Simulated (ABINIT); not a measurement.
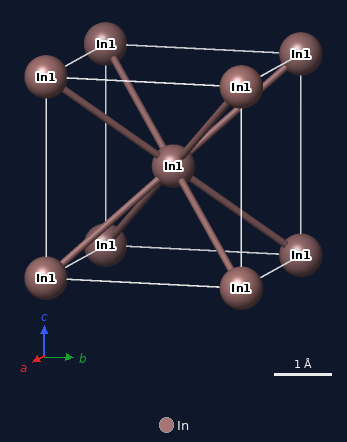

*The structure as given in the input (ball-and-stick view of the cell 2 times as large as that of the calculation, set on its symmetry axes, seen slightly off an axis; atoms are numbered from 1 in the order of the input). An atom can appear more than once, as a periodic image.*

## In: phonon bands calculation (part 1 of 3)

The run: phonon bands calculation of In (Im-3m, 1 atom in the cell). Method and program: Kohn-Sham DFT of a periodic cell, LDA, HGH LDA, no spin polarisation (ABINIT 10.8.3).

The structure derives from a Materials Project entry.

Input file:
```
# Datasets
ndtset 4

# Pseudopotentials
pp_dirpath "./"
pseudos "In.hgh"

# Structure
acell 3*1.0
rprim
    -3.4311729655     3.4311729655     3.4311729655
     3.4311729655    -3.4311729655     3.4311729655
     3.4311729655     3.4311729655    -3.4311729655
ntypat 1
znucl 49
natom 1
typat 1
chkprim 0
chksymtnons 0
tolsym 1.0e-6
xred
            0.0            0.0            0.0

# Plane-wave basis
ecut 408.170794 eV
ecutsm 0.5

# k points
ngkpt 10 10 10
nshiftk 1
shiftk 0.0 0.0 0.0

# Exchange and correlation
ixc 7

# Bands and occupations
nband 10
occopt 3
tsmear 0.136 eV

# SCF cycle
nstep 80

# Output
prteig 0
prtebands 0
prtwf 0
prtden 0
prtpot 0

# Dataset 1: ground state
kptopt1 1
tolvrs1 1.0e-15
prtwf1 1
tolwfr1 1.0e-14
nbdbuf1 4
nline1 6

# Dataset 2: response at q = 0 to atomic displacements
rfphon2 1
rfatpol2 1 1
rfdir2 1 1 1
getwfk2 1
kptopt2 2
nqpt2 1
qpt2 0.0 0.0 0.0
tolvrs2 1.0e-10

# Dataset 3: atomic displacements at q = 0.5 0.0 0.0
rfphon3 1
rfatpol3 1 1
rfdir3 1 1 1
getwfk3 1
kptopt3 3
nqpt3 1
qpt3 1/2 0.0 0.0
tolvrs3 1.0e-10

# Dataset 4: atomic displacements at q = 0.5 0.5 0.5
rfphon4 1
rfatpol4 1 1
rfdir4 1 1 1
getwfk4 1
kptopt4 3
nqpt4 1
qpt4 1/2 1/2 1/2
tolvrs4 1.0e-10
```

File mrgddb.in:
```
merged_DDB
In
4
runo_DS1_DDB
runo_DS2_DDB
runo_DS3_DDB
runo_DS4_DDB
```

File anaddb.abi:
```
ddb_filepath "merged_DDB"
output_file "anaddb.abo"
outdata_prefix "ana"
asr 2
chneut 0
dipdip 0
dieflag 0
enunit 0
ifcflag 1
brav 1
ngqpt 2 2 2
nqshft 1
q1shft 0.0 0.0 0.0
nqpath 6
ndivsm 6
qpath
     0.0000000000     0.0000000000     0.0000000000
     0.5000000000    -0.5000000000     0.5000000000
     0.0000000000     0.0000000000     0.5000000000
     0.0000000000     0.0000000000     0.0000000000
     0.2500000000     0.2500000000     0.2500000000
     0.5000000000    -0.5000000000     0.5000000000
prtdos 2
ng2qpt 20 20 20
dosdeltae 2.0e-5
```

Run on 1 thread of Intel Xeon (Granite Rapids), 16 GiB of memory available, shared host.

Command:
```bash
abinit run.abi > log 2>&1
mrgddb < mrgddb.in > mrgddb.log 2>&1
anaddb anaddb.abi > anaddb.log 2>&1
```

What the program printed:
```
.Version 10.8.3 of ABINIT
 DATASET    1 : space group Im -3 m (#229); Bravais cI (body-center cubic)
================================================================================
 Values of the parameters that define the memory need for DATASET  1.
     intxc =       0    ionmov =       0      iscf =       7    lmnmax =       6
     lnmax =       6     mgfft =      24  mpssoang =       3    mqgrid =    3001
     natom =       1  nloc_mem =       1    nspden =       1   nspinor =       1
    nsppol =       1      nsym =      48    n1xccc =       0    ntypat =       1
    occopt =       3   xclevel =       1
       mpw =         458          nfft =       13824          nkpt =          47
================================================================================
================================================================================

 DATASET    2 : space group Im -3 m (#229); Bravais cI (body-center cubic)
================================================================================
 Values of the parameters that define the memory need for DATASET  2 (RF).
     intxc =       0      iscf =       7    lmnmax =       6     lnmax =       6
     mgfft =      24  mpssoang =       3    mqgrid =    3001     natom =       1
  nloc_mem =       1    nspden =       1   nspinor =       1    nsppol =       1
      nsym =      48    n1xccc =       0    ntypat =       1    occopt =       3
   xclevel =       1
      nfft =       13824          nkpt =         504
================================================================================
================================================================================

 DATASET    3 : space group Im -3 m (#229); Bravais cI (body-center cubic)
================================================================================
 Values of the parameters that define the memory need for DATASET  3 (RF).
     intxc =       0      iscf =       7    lmnmax =       6     lnmax =       6
     mgfft =      24  mpssoang =       3    mqgrid =    3001     natom =       1
  nloc_mem =       1    nspden =       1   nspinor =       1    nsppol =       1
      nsym =      48    n1xccc =       0    ntypat =       1    occopt =       3
   xclevel =       1
      nfft =       13824          nkpt =        1000
================================================================================
================================================================================

 DATASET    4 : space group Im -3 m (#229); Bravais cI (body-center cubic)
================================================================================
 Values of the parameters that define the memory need for DATASET  4 (RF).
     intxc =       0      iscf =       7    lmnmax =       6     lnmax =       6
     mgfft =      24  mpssoang =       3    mqgrid =    3001     natom =       1
  nloc_mem =       1    nspden =       1   nspinor =       1    nsppol =       1
      nsym =      48    n1xccc =       0    ntypat =       1    occopt =       3
   xclevel =       1
      nfft =       13824          nkpt =        1000
================================================================================
================================================================================

--------------------------------------------------------------------------------
------------- Echo of variables that govern the present computation ------------
--------------------------------------------------------------------------------
 -outvars: echo values of preprocessed input variables --------
            acell      1.0000000000E+00  1.0000000000E+00  1.0000000000E+00 Bohr
              amu      1.14820000E+02
          chkprim           0
      chksymtnons           0
             ecut      1.50000000E+01 Hartree
           ecutsm      5.00000000E-01 Hartree
           getwfk1          0
           getwfk2          1
           getwfk3          1
           getwfk4          1
                       outvar_i_n : Printing only first  50 k-points.
              ixc           7
           jdtset        1    2    3    4
                       outvar_i_n : Printing only first  50 k-points.
           kptopt1          1
           kptopt2          2
           kptopt3          3
           kptopt4          3
         kptrlatt       10    0    0      0   10    0      0    0   10
          kptrlen      5.94296591E+01
            natom           1
            nband1         10
            nband2         10
            nband3         10
            nband4         10
           nbdbuf1          4
           nbdbuf2          2
           nbdbuf3          2
           nbdbuf4          2
           ndtset           4
            ngfft          24      24      24
             nkpt1         47
             nkpt2        504
             nkpt3       1000
             nkpt4       1000
            nline1          6
            nline2          4
            nline3          4
            nline4          4
             nqpt1          0
             nqpt2          1
             nqpt3          1
             nqpt4          1
            nstep          80
             nsym          48
           ntypat           1
                       prtocc : prtvol=0, do not print more k-points.
                       prtocc : prtvol=0, do not print more k-points.
                       prtocc : prtvol=0, do not print more k-points.
           occopt           3
        optdriver1          0
        optdriver2          1
        optdriver3          1
        optdriver4          1
           prtden           0
        prtebands           0
           prteig           0
            prtwf1          1
            prtwf2          0
            prtwf3          0
            prtwf4          0
              qpt1     0.00000000E+00  0.00000000E+00  0.00000000E+00
              qpt2     0.00000000E+00  0.00000000E+00  0.00000000E+00
              qpt3     5.00000000E-01  0.00000000E+00  0.00000000E+00
              qpt4     5.00000000E-01  5.00000000E-01  5.00000000E-01
           rfphon1          0
           rfphon2          1
           rfphon3          1
           rfphon4          1
            rprim     -3.4311729655E+00  3.4311729655E+00  3.4311729655E+00
                       3.4311729655E+00 -3.4311729655E+00  3.4311729655E+00
                       3.4311729655E+00  3.4311729655E+00 -3.4311729655E+00
          spgroup         229
           tolsym      1.00000000E-06
           tolvrs1     1.00000000E-15
           tolvrs2     1.00000000E-10
           tolvrs3     1.00000000E-10
           tolvrs4     1.00000000E-10
           tolwfr1     1.00000000E-14
           tolwfr2     0.00000000E+00
           tolwfr3     0.00000000E+00
           tolwfr4     0.00000000E+00
           tsmear      4.99790782E-03 Hartree
            typat      1
                       outvars : Printing only first  50 k-points.
            znucl       49.00000

================================================================================

 chkinp: Checking input parameters for consistency, jdtset=   1.

 chkinp: Checking input parameters for consistency, jdtset=   2.

 chkinp: Checking input parameters for consistency, jdtset=   3.

 chkinp: Checking input parameters for consistency, jdtset=   4.

================================================================================
== DATASET  1 ==================================================================

--- !DatasetInfo
iteration_state: {dtset: 1, }
dimensions: {natom: 1, nkpt: 47, mband: 10, nsppol: 1, nspinor: 1, nspden: 1, mpw: 458, }
cutoff_energies: {ecut:  15.0, pawecutdg:  -1.0, }
electrons: {nelect:   3.00000000E+00, charge:   0.00000000E+00, occopt:   3.00000000E+00, tsmear:   4.99790782E-03, }
meta: {optdriver: 0, ionmov: 0, optcell: 0, iscf: 7, paral_kgb: 0, }
...

 Exchange-correlation functional for the present dataset will be:
  LDA: Perdew-Wang 92 LSD fit to Ceperley-Alder data - ixc=7
  J.P.Perdew and Y.Wang, PRB 45, 13244 (1992)

 Real(R)+Recip(G) space primitive vectors, cartesian coordinates (Bohr,Bohr^-1):
 R(1)= -3.4311730  3.4311730  3.4311730  G(1)=  0.0000000  0.1457228  0.1457228
 R(2)=  3.4311730 -3.4311730  3.4311730  G(2)=  0.1457228  0.0000000  0.1457228
 R(3)=  3.4311730  3.4311730 -3.4311730  G(3)=  0.1457228  0.1457228  0.0000000
 Unit cell volume ucvol=  1.6158008E+02 bohr^3
 Angles (23,13,12)=  1.09471221E+02  1.09471221E+02  1.09471221E+02 degrees

 getcut: wavevector=  0.0000  0.0000  0.0000  ngfft=  24  24  24
         ecut(hartree)=     15.000   => boxcut(ratio)=   2.31631

 getcut : COMMENT -
  Note that boxcut > 2.2 ; recall that boxcut=Gcut(box)/Gcut(sphere) = 2
  is sufficient for exact treatment of convolution.
  Such a large boxcut is a waste : you could raise ecut
  e.g. ecut=   20.119898 Hartrees makes boxcut=2

--- Pseudopotential description ------------------------------------------------
- pspini: atom type   1  psp file is ./In.hgh
  49.00000   3.00000     10605                znucl, zion, pspdat
    3    1    2    0      2001   0.00000      pspcod,pspxc,lmax,lloc,mmax,r2well

 pspatm : COMMENT -
  the projectors are not normalized,
  so that the KB energies are not consistent with
  definition in PRB44, 8503 (1991).
  However, this does not influence the results obtained hereafter.

   5.17760330E+01                                ecore*ucvol(ha*bohr**3)
--------------------------------------------------------------------------------

================================================================================

--- !BeginCycle
iteration_state: {dtset: 1, }
solver: {iscf: 7, nstep: 80, nline: 6, wfoptalg: 0, }
tolerances: {tolwfr: 1.00E-14, tolvrs: 1.00E-15, }
...

     iter   Etot(hartree)      deltaE(h)  residm     vres2
 ETOT  1  -2.0556949018432    -2.056E+00 9.120E-03 3.768E+00
 ETOT  2  -2.0570811880831    -1.386E-03 4.547E-08 1.324E-01
 ETOT  3  -2.0570850799050    -3.892E-06 1.491E-07 2.260E-03
 ETOT  4  -2.0570854304653    -3.506E-07 4.687E-08 1.657E-05
 ETOT  5  -2.0570854337775    -3.312E-09 5.259E-10 4.273E-08
 ETOT  6  -2.0570854337824    -4.927E-12 8.040E-13 9.220E-10
 ETOT  7  -2.0570854337826    -1.554E-13 3.110E-14 7.109E-12
 ETOT  8  -2.0570854337826     1.332E-15 9.518E-15 1.385E-14
 ETOT  9  -2.0570854337826     1.465E-14 9.494E-15 8.794E-17

 At SCF step    9  max residual=  9.49E-15 < tolwfr=  1.00E-14 AND vres2   =  8.79E-17 < tolvrs=  1.00E-15 =>converged.

 Cartesian components of stress tensor (hartree/bohr^3)
  sigma(1 1)=  9.76390901E-06  sigma(3 2)=  0.00000000E+00
  sigma(2 2)=  9.76390901E-06  sigma(3 1)=  0.00000000E+00
  sigma(3 3)=  9.76390901E-06  sigma(2 1)=  0.00000000E+00

--- !ResultsGS
iteration_state: {dtset: 1, }
comment   : Summary of ground state results
lattice_vectors:
- [ -3.4311730,   3.4311730,   3.4311730, ]
- [  3.4311730,  -3.4311730,   3.4311730, ]
- [  3.4311730,   3.4311730,  -3.4311730, ]
lattice_lengths: [   5.94297,    5.94297,    5.94297, ]
lattice_angles: [109.471, 109.471, 109.471, ] # degrees, (23, 13, 12)
lattice_volume:   1.6158008E+02
convergence: {deltae:  1.465E-14, res2:  8.794E-17, residm:  9.494E-15, diffor: null, }
etotal    :  -2.05708543E+00
entropy   :   0.00000000E+00
fermie    :   8.18234010E-02
cartesian_stress_tensor: # hartree/bohr^3
- [  9.76390901E-06,   0.00000000E+00,   0.00000000E+00, ]
- [  0.00000000E+00,   9.76390901E-06,   0.00000000E+00, ]
- [  0.00000000E+00,   0.00000000E+00,   9.76390901E-06, ]
pressure_GPa:  -2.8726E-01
xred      :
- [  0.0000E+00,   0.0000E+00,   0.0000E+00, In]
cartesian_forces: # hartree/bohr
- [ -0.00000000E+00,  -0.00000000E+00,  -0.00000000E+00, ]
force_length_stats: {min:   0.00000000E+00, max:   0.00000000E+00, mean:   0.00000000E+00, }
...

 Integrated electronic density in atomic spheres:
 ------------------------------------------------
 Atom  Sphere_radius  Integrated_density
    1        2.00000          0.67327150
================================================================================

 ----iterations are completed or convergence reached----

 Mean square residual over all n,k,spin=   88.599E-17; max=  94.942E-16
 reduced coordinates (array xred) for    1 atoms
       0.000000000000      0.000000000000      0.000000000000
 rms dE/dt=  0.0000E+00; max dE/dt=  0.0000E+00; dE/dt below (all hartree)
    1       0.000000000000      0.000000000000      0.000000000000

 cartesian coordinates (angstrom) at end:
    1      0.00000000000000     0.00000000000000     0.00000000000000

 cartesian forces (hartree/bohr) at end:
    1     -0.00000000000000    -0.00000000000000    -0.00000000000000
 frms,max,avg= 0.0000000E+00 0.0000000E+00   0.000E+00  0.000E+00  0.000E+00 h/b

 cartesian forces (eV/Angstrom) at end:
    1     -0.00000000000000    -0.00000000000000    -0.00000000000000
 frms,max,avg= 0.0000000E+00 0.0000000E+00   0.000E+00  0.000E+00  0.000E+00 e/A
 length scales=  1.000000000000  1.000000000000  1.000000000000 bohr
              =  0.529177210544  0.529177210544  0.529177210544 angstroms
 Fermi (or HOMO) energy (hartree) =   0.08182   Average Vxc (hartree)=  -0.30619
 Eigenvalues (hartree) for nkpt=  47  k points:
 kpt#   1, nband= 10, wtk=  0.00100, kpt=  0.0000  0.0000  0.0000 (reduced coord)
  -0.29057    0.52809    0.52809    0.52809    0.63813    0.63813    0.63813    0.64190
   0.64190    0.64190
      occupation numbers for kpt#   1
   2.00000    0.00000    0.00000    0.00000    0.00000    0.00000    0.00000    0.00000
   0.00000    0.00000
 prteigrs : prtvol=0 or 1, do not print more k-points.

--- !EnergyTerms
iteration_state     : {dtset: 1, }
comment             : Components of total free energy in Hartree
kinetic             :  7.35328334326318E-01
hartree             :  5.44430940503936E-03
xc                  : -7.20873532873598E-01
Ewald energy        : -2.38643616737691E+00
psp_core            :  3.20435738225018E-01
local_psp           : -6.10411882013551E-02
non_local_psp       :  5.09555069660981E-02
internal            : -2.05618699952939E+00
'-kT*entropy'       : -8.98434253182477E-04
total_energy        : -2.05708543378257E+00
total_energy_eV     : -5.59761462796389E+01
band_energy         : -2.02715386155038E-01
...

 Cartesian components of stress tensor (hartree/bohr^3)
  sigma(1 1)=  9.76390901E-06  sigma(3 2)=  0.00000000E+00
  sigma(2 2)=  9.76390901E-06  sigma(3 1)=  0.00000000E+00
  sigma(3 3)=  9.76390901E-06  sigma(2 1)=  0.00000000E+00

-Cartesian components of stress tensor (GPa)         [Pressure= -2.8726E-01 GPa]
- sigma(1 1)=  2.87264121E-01  sigma(3 2)=  0.00000000E+00
- sigma(2 2)=  2.87264121E-01  sigma(3 1)=  0.00000000E+00
- sigma(3 3)=  2.87264121E-01  sigma(2 1)=  0.00000000E+00

================================================================================
== DATASET  2 ==================================================================

--- !DatasetInfo
iteration_state: {dtset: 2, }
dimensions: {natom: 1, nkpt: 504, mband: 10, nsppol: 1, nspinor: 1, nspden: 1, mpw: 466, }
cutoff_energies: {ecut:  15.0, pawecutdg:  -1.0, }
electrons: {nelect:   3.00000000E+00, charge:   0.00000000E+00, occopt:   3.00000000E+00, tsmear:   4.99790782E-03, }
meta: {optdriver: 1, rfphon: 1, }
...

 mkfilename : getwfk/=0, take file _WFK from output of DATASET   1.

 Exchange-correlation functional for the present dataset will be:
  LDA: Perdew-Wang 92 LSD fit to Ceperley-Alder data - ixc=7
  J.P.Perdew and Y.Wang, PRB 45, 13244 (1992)
```

Run time: the ABINIT run behind this took 1.8 min on one thread of Intel Xeon 6975P-C (Granite Rapids). The machine was shared with other jobs, which can slow a run.
